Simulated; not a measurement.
Geometry relaxation of YMn₄Al₈ (part 1 of 2)

The run: geometry relaxation of YMn₄Al₈ (13 atoms in the cell). Method and program: DFT PBE, scalar-relativistic, plane waves, PAW, spin-polarised.

The structure derives from a Materials Project entry. Figures and captions count atoms from 1; the log counts them from 0 in places.

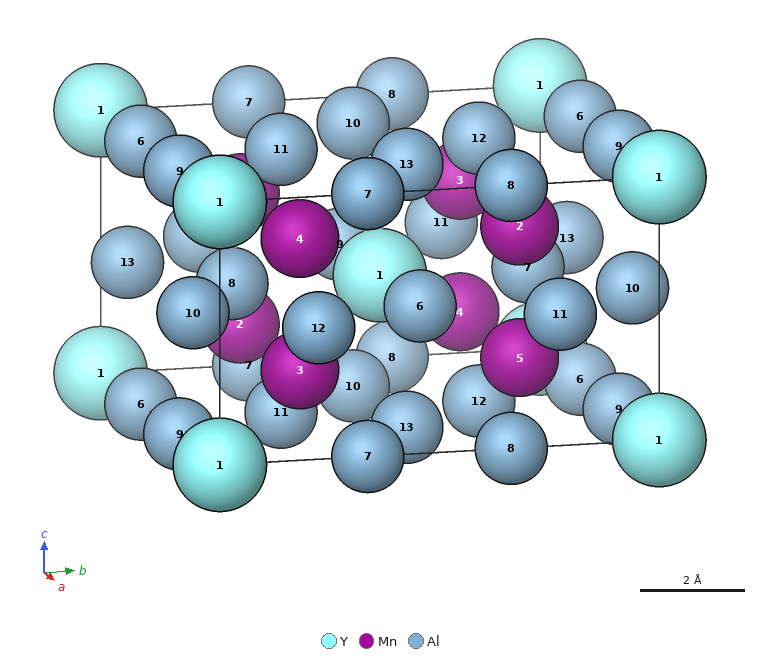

Figure 1. The starting structure (spheres-only view of the cell 2 times as large as that of the calculation, set on its symmetry axes, seen slightly off an axis; atoms are numbered from 1 in the order of the input).

Input
```yaml
crystal:
  lattice:
    - [-4.4107610904, 4.4107610904, 2.603891278]
    - [4.4107610904, -4.4107610904, 2.603891278]
    - [4.4107610904, 4.4107610904, -2.603891278]
  atoms:
    - { symbol: "Y", position: [0.0, 0.0, 0.0] }
    - { symbol: Mn, position: [0.5, 0.5, 0.5], spin: 2.23 }
    - { symbol: Mn, position: [0.5, 0.0, 0.0], spin: 2.23 }
    - { symbol: Mn, position: [0.0, 0.5, 0.0], spin: 2.23 }
    - { symbol: Mn, position: [0.0, 0.0, 0.5], spin: 2.23 }
    - { symbol: Al, position: [0.0, 0.336794254, 0.336794254] }
    - { symbol: Al, position: [0.336794254, 0.0, 0.336794254] }
    - { symbol: Al, position: [0.663205746, 0.0, 0.663205746] }
    - { symbol: Al, position: [0.0, 0.663205746, 0.663205746] }
    - { symbol: Al, position: [0.5, 0.2748685628, 0.7748685628] }
    - { symbol: Al, position: [0.2748685628, 0.5, 0.7748685628] }
    - { symbol: Al, position: [0.7251314372, 0.5, 0.2251314372] }
    - { symbol: Al, position: [0.5, 0.7251314372, 0.2251314372] }
basis:
  ecutwfc: 420
  ecutrho_ratio: 4
kpoints:
  mp_grid: { grid: [8, 8, 8] }
hamiltonian:
  xc: pbe
scf:
  occupations: { method: gaussian, width: 0.05 }
output:
  forces: true
  stress: true
  eigenvalues: true
  populations: true
  efg:
    contact_densities: true
    quadrupole_moments_barn: { Mn: 0.33, Al: 0.1466 }
magnetization:
  spin_polarized: true
relax:
  f_tol: 0.01
  max_steps: 40
```

Machine: 8 threads of AMD EPYC (Zen 5), 192 GiB of memory available, shared host.

Launch command:
```bash
dft run input.yaml --threads 8 --pin off --max-ram 22528MiB --backend cpu --events-out ev --progress --plain --runs-dir out
```

The program's output
```
Warning: output.stress: scf.convergence.dr2_threshold = 1e-7 eV (the SCF's general default) is looser than the 1.3e-9 eV advised for a printed stress (1e-10 eV for each atom of the cell: 13). What an SCF threshold leaves in a stress goes as its square root, and in the free energy as the threshold itself, and one threshold admits the most on a small cell: of the crystals measured, under no hybrid functional and no lock of the moments, on runs that ended without the residual-converged pass, on stresses that held no estimate of that error, the worst erred by over 100 MPa in a component at 1e-7 eV an atom and by under 5 at 1e-10. Every solve of this run answers to scf.convergence.dr2_threshold, and the tensor of one is reported: a single SCF on the reported geometry and on this run's grids (its basis.xc_grid and basis.ecutrho_ratio typed), with scf.convergence.dr2_threshold at 1.3e-9 eV or tighter, prints it and tightens no other solve. Else set scf.convergence.dr2_threshold to 1.3e-9 eV or tighter. The threshold is an SCF's pass mark: one that does not reach it within its budget of iterations ends unconverged, or closes short of it on a stop that the run arms, and scf.convergence.dr2_threshold's page says what that costs each kind of run
Y: output.efg is read without spin–orbit coupling, which moves field gradients at and beside such atoms by some per cent and up to a factor of two; PAW files take it under magnetization.noncollinear and magnetization.spin_orbit
Engine: dft, x86_64-unknown-linux-gnu
Pseudopotentials: kind: paw
Pseudopotential: Y, paw, valence charge 11, recommended cutoff 420 eV (normal), Y.paw
Pseudopotential: Mn, paw, valence charge 15, recommended cutoff 420 eV (normal), Mn.paw
Pseudopotential: Al, paw, valence charge 3, recommended cutoff 420 eV (normal), Al.paw
Functional definition: PBE
  parameter kappa = 0.804
  parameter beta = 0.06672455060314922
  exchange = pbe_x(kappa = kappa, mu = beta*pi^2/3)
  correlation = pbe_c(beta = beta)
Crystal: 13 atoms, lattice volume = 202.633 Å³
Basis set: ecut = 420 eV, 3965 PW (Γ), exchange–correlation on 96×96×96 points (8 copies of the dense FFT grid, shifted against one another)
Bands: 65, of which v1, the nominal top of the filled ones, is band 48 counted from 1 (47 counted from 0)
Symmetry: 16 space group operations
Space group: I4/mmm (ITA 139), of the structure as read, at distance tolerance 5.9e-5 Å
Magnetic group: BNS 139.531 (UNI 1191), of the structure as read, at distance tolerance 5.9e-5 Å
k-points: 59 of 512
Non-local potential: Y, projectors of the file, l = 0: 3, l = 1: 2, l = 2: 2, l = 3: 1
Non-local potential: Mn, projectors of the file, l = 0: 3, l = 1: 2, l = 2: 3, l = 3: 1
Non-local potential: Al, projectors of the file, l = 0: 2, l = 1: 2, l = 2: 1
PAW form: soft (Blöchl's): semilocal exchange-correlation on the pseudo side does not see the compensation charge
PAW one-centre angular grid: Y, 590 points (default); XC on 64 Gauss nodes
PAW one-centre angular grid: Mn, 590 points (default); XC on 64 Gauss nodes
PAW one-centre angular grid: Al, 110 points (default); XC on 64 Gauss nodes
Initial density: superposition of atomic densities (chi_scale 0.1, normalization cell)
Starting moments: Σ|m| = 8.92 μB on 4 of 13 sites
Initial wavefunctions: pseudopotential atomic-orbital guess
Functional: x = pbe(κ = 0.804, μ = 0.2195149727645171), c = pbe(β = 0.06672455060314922)
SCF iter   1: F=—  HF=-23747.120483 eV  |F-HF|=—  |Δ(HF+E_count)|=         —  Δρ=2.50e-2 (↑2.32e-2 ↓2.50e-2)  dr2=5.17e0  dr2_m=1.54e-1  M=7.913 μB ∫|m|=9.168 μB  β_m=0.30  ethr=3.10e-3  ⟨swp⟩=6.5  Hψ=30112  notcnv=0  defer=56
Mixer restart at iter 1: flushing history
preconditioner: auto → Kerker (q_TF=auto, 2.405 Å⁻¹)  [metal: Δε(μ)=0.011 eV  Ē_g=5.581 eV  σ=0.050 eV  W_gap=0.12  n_scr=44 (ndim 8)  ℏωp=19.3 eV  f_vac=0.000  D(μ)=8.26/eV (n_scr^D=62)]
spin=Collinear: Kerker preconditioning applied to the charge; magnetization (m = ρ↑ − ρ↓) channel mixes plain (no charge-response kernel on spin).
SCF iter   2: F=—  HF=-23746.097015 eV  |F-HF|=—  |Δ(HF+E_count)|=    1.02e0  Δρ=1.65e-2 (↑1.56e-2 ↓1.65e-2)  dr2=4.47e0  dr2_m=1.16e-1  M=8.031 μB ∫|m|=9.399 μB  β_m=0.43  ethr=3.10e-3  ⟨swp⟩=2.3  Hψ=11465  notcnv=0  defer=976
SCF iter   3: F=—  HF=-23747.567185 eV  |F-HF|=—  |Δ(HF+E_count)|=    1.47e0  Δρ=1.38e-2 (↑1.38e-2 ↓1.32e-2)  dr2=3.84e0  dr2_m=5.17e-2  M=7.988 μB ∫|m|=9.475 μB  β_m=0.44  ethr=3.10e-3  ⟨swp⟩=2.0  Hψ=8704  notcnv=0  defer=987
SCF iter   4: F=—  HF=-23748.637040 eV  |F-HF|=—  |Δ(HF+E_count)|=    1.07e0  Δρ=5.83e-3 (↑5.65e-3 ↓5.83e-3)  dr2=6.20e-1  dr2_m=4.33e-3  M=7.850 μB ∫|m|=9.505 μB  β_m=0.67  ethr=3.10e-3  ⟨swp⟩=3.0  Hψ=13313  notcnv=0  defer=972
SCF iter   5: F=—  HF=-23748.199413 eV  |F-HF|=—  |Δ(HF+E_count)|=   4.38e-1  Δρ=6.80e-3 (↑6.80e-3 ↓5.46e-3)  dr2=3.21e-1  dr2_m=1.96e-3  M=7.829 μB ∫|m|=9.604 μB  β_m=0.83  ethr=6.52e-4  ⟨swp⟩=3.1  Hψ=13323  notcnv=0  defer=953
SCF iter   6: F=—  HF=-23748.403156 eV  |F-HF|=—  |Δ(HF+E_count)|=   2.04e-1  Δρ=3.03e-3 (↑2.70e-3 ↓3.03e-3)  dr2=8.19e-2  dr2_m=2.56e-4  M=7.919 μB ∫|m|=9.685 μB  β_m=0.92  ethr=3.38e-4  ⟨swp⟩=2.6  Hψ=11052  notcnv=0  defer=976
SCF iter   7: F=—  HF=-23748.422385 eV  |F-HF|=—  |Δ(HF+E_count)|=         —  Δρ=1.46e-3 (↑1.39e-3 ↓1.46e-3)  dr2=9.00e-4  dr2_m=3.66e-3  M=8.050 μB ∫|m|=9.830 μB  β_m=0.92  ethr=8.62e-5  ⟨swp⟩=2.1  Hψ=11112  notcnv=0  defer=972
Mixer restart at iter 7: flushing history
SCF iter   8: F=—  HF=-23748.422589 eV  |F-HF|=—  |Δ(HF+E_count)|=   2.04e-4  Δρ=7.03e-4 (↑2.41e-4 ↓7.03e-4)  dr2=1.06e-3  dr2_m=3.90e-4  M=8.070 μB ∫|m|=9.862 μB  β_m=0.96  ethr=9.47e-7  ⟨swp⟩=2.1  Hψ=11044  notcnv=0  defer=972
SCF iter   9: F=—  HF=-23748.422827 eV  |F-HF|=—  |Δ(HF+E_count)|=   2.38e-4  Δρ=1.21e-3 (↑1.21e-3 ↓3.25e-4)  dr2=3.53e-3  dr2_m=3.88e-4  M=8.098 μB ∫|m|=9.901 μB  β_m=0.96  ethr=9.47e-7  ⟨swp⟩=2.0  Hψ=14203  notcnv=0  defer=972
SCF iter  10: F=—  HF=-23748.422452 eV  |F-HF|=—  |Δ(HF+E_count)|=   3.75e-4  Δρ=1.56e-4 (↑1.56e-4 ↓1.52e-4)  dr2=1.90e-4  dr2_m=4.61e-7  M=8.087 μB ∫|m|=9.890 μB  β_m=0.98  ethr=9.47e-7  ⟨swp⟩=2.0  Hψ=13700  notcnv=0  defer=972
SCF iter  11: F=—  HF=-23748.422499 eV  |F-HF|=—  |Δ(HF+E_count)|=   4.62e-5  Δρ=8.26e-5 (↑8.26e-5 ↓4.74e-5)  dr2=3.56e-5  dr2_m=6.05e-7  M=8.082 μB ∫|m|=9.886 μB  β_m=0.99  ethr=2.00e-7  ⟨swp⟩=2.0  Hψ=9236  notcnv=0  defer=972
SCF iter  12: F=—  HF=-23748.422497 eV  |F-HF|=—  |Δ(HF+E_count)|=   1.32e-6  Δρ=3.22e-6 (↑3.22e-6 ↓1.92e-6)  dr2=4.74e-8  dr2_m=5.86e-9  M=8.081 μB ∫|m|=9.884 μB  β_m=0.99  ethr=3.75e-8  ⟨swp⟩=2.0  Hψ=9637  notcnv=0  defer=972
SCF iter  13: F=-23748.422497 eV  HF=-23748.422497 eV  |F-HF|=9.72e-9  |Δ(HF+E_count)|=   3.10e-8  Δρ=1.30e-6 (↑6.32e-7 ↓1.30e-6)  dr2=1.04e-8  dr2_m=3.66e-10  M=8.081 μB ∫|m|=9.884 μB  ethr=4.99e-11  ⟨swp⟩=10.5  Hψ=32729  notcnv=0
SCF 1 converged in 13 iterations: F = -23748.422497 eV  dr2 = 1.04e-8
  greatest PAW one-centre occupation: 1.000 electrons in one spin orbital (limit 2), on the Mn atom at site 4 (counted from 0), in its partial waves of l = 1
relax step   1: F+E_penalty+E_count = -23748.42249734 eV  Δ(F+E_penalty+E_count) = +0.000e0 eV  max|allowed force component| = 3.328e-2 eV/Å  Δτ_max = 0.0000 Å  (13 SCF iters, dr2 threshold 2.50e-6 eV, accepted)
Initial density: handed on by an earlier stage of this run
Starting moments: Σ|m| = 8.92 μB on 4 of 13 sites; this step starts from the density that it was given
Initial wavefunctions: those handed on with the density
iter 1 solved again at ethr=2.65e-7 eV; its pass at ethr=3.10e-3 eV (dr2=2.52e-4 eV) is discarded
SCF iter   1: F=—  HF=-23748.423056 eV  |F-HF|=—  |Δ(HF+E_count)|=         —  Δρ=1.33e-4 (↑1.33e-4 ↓1.12e-4)  dr2=2.55e-4  dr2_m=1.22e-5  M=8.077 μB ∫|m|=9.877 μB  β_m=0.65  ethr=2.65e-7  ⟨swp⟩=1.9  Hψ=19472  notcnv=0  defer=938
preconditioner: auto → Kerker (q_TF=auto, 2.014 Å⁻¹)  [metal: Δε(μ)=0.010 eV  Ē_g=5.296 eV  σ=0.050 eV  W_gap=0.11  n_scr=32 (ndim 8)  ℏωp=19.3 eV  f_vac=0.000  D(μ)=7.01/eV (n_scr^D=54)]
spin=Collinear: Kerker preconditioning applied to the charge; magnetization (m = ρ↑ − ρ↓) channel mixes plain (no charge-response kernel on spin).
SCF iter   2: F=—  HF=-23748.422939 eV  |F-HF|=—  |Δ(HF+E_count)|=   1.17e-4  Δρ=6.28e-5 (↑4.60e-5 ↓6.28e-5)  dr2=6.10e-5  dr2_m=9.01e-7  M=8.078 μB ∫|m|=9.878 μB  β_m=0.65  ethr=2.65e-7  ⟨swp⟩=1.5  Hψ=8034  notcnv=0  defer=938
SCF iter   3: F=—  HF=-23748.422940 eV  |F-HF|=—  |Δ(HF+E_count)|=   6.73e-7  Δρ=9.06e-5 (↑9.06e-5 ↓3.25e-5)  dr2=9.68e-6  dr2_m=5.62e-6  M=8.074 μB ∫|m|=9.874 μB  β_m=0.55  ethr=6.42e-8  ⟨swp⟩=2.0  Hψ=10525  notcnv=0  defer=938
SCF iter   4: F=—  HF=-23748.422934 eV  |F-HF|=—  |Δ(HF+E_count)|=   5.19e-6  Δρ=1.84e-5 (↑1.41e-5 ↓1.84e-5)  dr2=1.47e-6  dr2_m=3.79e-7  M=8.075 μB ∫|m|=9.874 μB  β_m=0.78  ethr=1.02e-8  ⟨swp⟩=2.7  Hψ=12826  notcnv=0  defer=938
SCF iter   5: F=—  HF=-23748.422934 eV  |F-HF|=—  |Δ(HF+E_count)|=   4.83e-7  Δρ=9.52e-6 (↑9.52e-6 ↓1.98e-6)  dr2=1.32e-7  dr2_m=4.09e-8  M=8.075 μB ∫|m|=9.874 μB  β_m=0.85  ethr=1.55e-9  ⟨swp⟩=2.0  Hψ=10842  notcnv=0  defer=938
SCF iter   6: F=—  HF=-23748.422934 eV  |F-HF|=—  |Δ(HF+E_count)|=   7.33e-8  Δρ=2.48e-6 (↑2.48e-6 ↓1.29e-6)  dr2=3.17e-8  dr2_m=7.58e-10  M=8.075 μB ∫|m|=9.874 μB  β_m=0.92  ethr=1.38e-10  ⟨swp⟩=2.3  Hψ=11173  notcnv=0  defer=938
SCF iter   7: F=—  HF=-23748.422934 eV  |F-HF|=—  |Δ(HF+E_count)|=   3.83e-8  Δρ=8.59e-7 (↑8.59e-7 ↓8.09e-7)  dr2=7.57e-9  dr2_m=2.22e-11  M=8.075 μB ∫|m|=9.874 μB  β_m=0.96  ethr=3.33e-11  ⟨swp⟩=2.0  Hψ=10477  notcnv=0  defer=938
SCF iter   8: F=-23748.422934 eV  HF=-23748.422934 eV  |F-HF|=8.73e-11  |Δ(HF+E_count)|=   9.38e-9  Δρ=1.54e-7 (↑1.54e-7 ↓7.98e-8)  dr2=9.09e-11  dr2_m=5.90e-12  M=8.075 μB ∫|m|=9.874 μB  ethr=7.96e-12  ⟨swp⟩=6.3  Hψ=26966  notcnv=0
SCF 2 converged in 8 iterations: F = -23748.422934 eV  dr2 = 9.09e-11
relax step   2: F+E_penalty+E_count = -23748.42293396 eV  Δ(F+E_penalty+E_count) = -4.366e-4 eV  max|allowed force component| = 1.904e-3 eV/Å  Δτ_max = 0.0050 Å  (8 SCF iters, accepted)
```

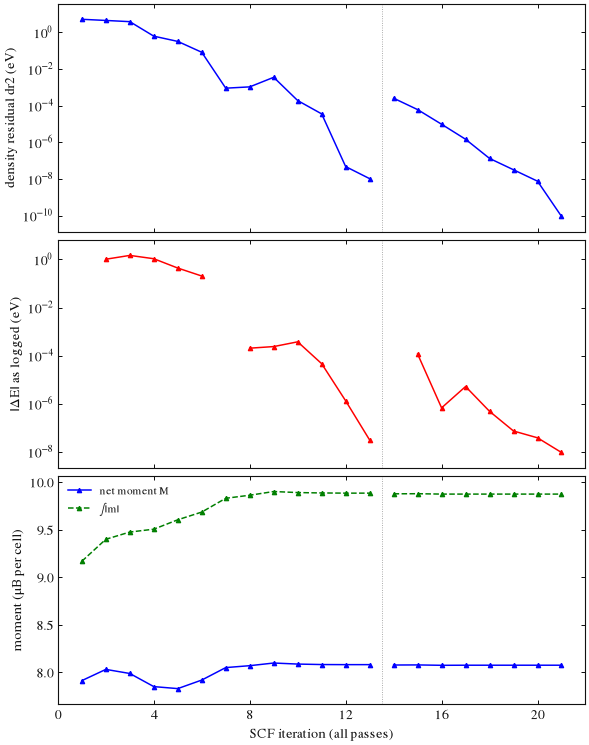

Figure 2. Convergence of the self-consistent field: density residual dr2, size of the energy change and magnetic moment against the SCF iteration. The dotted lines part the SCF passes of the relaxation: geometry steps, rejected trials and re-solves on a re-selected basis. The passes take 13 and 8 iterations. The net moment goes from 7.9 to 8.1 μB per cell.

```
SCF converged after 8 iterations
Magnetization: 8.0750 μB (51.5375 up, 43.4625 down)
Absolute magnetization: 9.8788 μB (∫|ρ↑−ρ↓|, with the PAW one-centre terms)
Spin contamination: 0.5165 ħ² per cell (⟨S²⟩ above its minimum at these occupations)
Per-site moments (μB) at R_I (Å): [(-0.06751552770306998, 1.2242641907792493), (2.090206748954435, 1.0601108434071391), (2.090206748954434, 1.060110843407139), (2.0902067489544343, 1.060110843407139), (2.0902067489544365, 1.0601108434071393), (-0.03970160571507294, 1.1022492326040232), (-0.039701605715072856, 1.1022492326040232), (-0.039701605715072995, 1.1022492326040232), (-0.03970160571507331, 1.1022492326040232), (-0.047249572258389966, 1.060110843407139), (-0.04724957225839001, 1.060110843407139), (-0.04724957225838993, 1.0601108434071391), (-0.047249572258389806, 1.0601108434071391)]
Free energy (F): -23748.422934 eV
Harris-Foulkes:  -23748.422934 eV  (|F-HF|=8.73e-11)
Internal energy: -23748.414140 eV  (E = F + TS)
E sigma→0 (E₀):  -23748.418537 eV
Entropy (-TS):   -0.008794 eV (-0.676 meV/atom)
Fermi energy:    10.644193 eV
--- Per-component energies (eV) ---
  E_band       = -1130.210041
  E_kinetic    = 1721.268935
  E_local      = -11849.792997  (includes V_loc(G=0)·N_el)
  E_nonlocal   = 1098.287869
  E_hartree    = 5101.281688
  E_xc         = -951.498751
  E_vxc        = -1020.198300  (∫ρ·V_xc dr)
  E_paw        = -11767.417995  (= ΣΔE_a)
  E_vpaw       = -1282.337674  (= ΣTr[D̂ρ^β])
  E_aug_tail   = -0.000051  (compensation charges beyond the density's cutoff)
  E_ewald      = -7100.542837
  E_smearing   = -0.008794  (= −TS)
  E_closure    = 0.000000  (closes the sum)
  Σ components = -23748.422934   (vs F -23748.422934, Δ=0.00e0)
--- Forces (eV/Å), atoms counted from 1 ---
  atom   1  Y     -0.00000000     0.00000000     0.00000000
  atom   2  Mn     0.00000000     0.00000000     0.00000000
  atom   3  Mn     0.00000000    -0.00000000     0.00000000
  atom   4  Mn     0.00000000    -0.00000000    -0.00000000
  atom   5  Mn     0.00000000     0.00000000     0.00000000
  atom   6  Al     0.00190372     0.00000000     0.00000000
  atom   7  Al     0.00000000     0.00190372     0.00000000
  atom   8  Al     0.00000000    -0.00190372     0.00000000
  atom   9  Al    -0.00190372     0.00000000     0.00000000
  atom  10  Al    -0.00147445     0.00000000    -0.00000000
  atom  11  Al    -0.00000000    -0.00147445    -0.00000000
  atom  12  Al     0.00000000     0.00147445     0.00000000
  atom  13  Al     0.00147445    -0.00000000    -0.00000000
  max |Σ_I F_I| component: 9.76e-19 eV/Å
--- Stress (GPa, compression-positive) ---
       -1.458249       0.000000       0.000000
        0.000000      -1.458249       0.000000
        0.000000       0.000000      -2.083432
  P = ⅓ Tr σ = -1.6666 GPa (-16.666 kbar)
```

The PBE relaxation behind this (13 atoms in its input) took 17 s (wall time) on 8 threads of AMD EPYC 9R45 (Zen 5). The machine was shared with other jobs. The program was a development build.
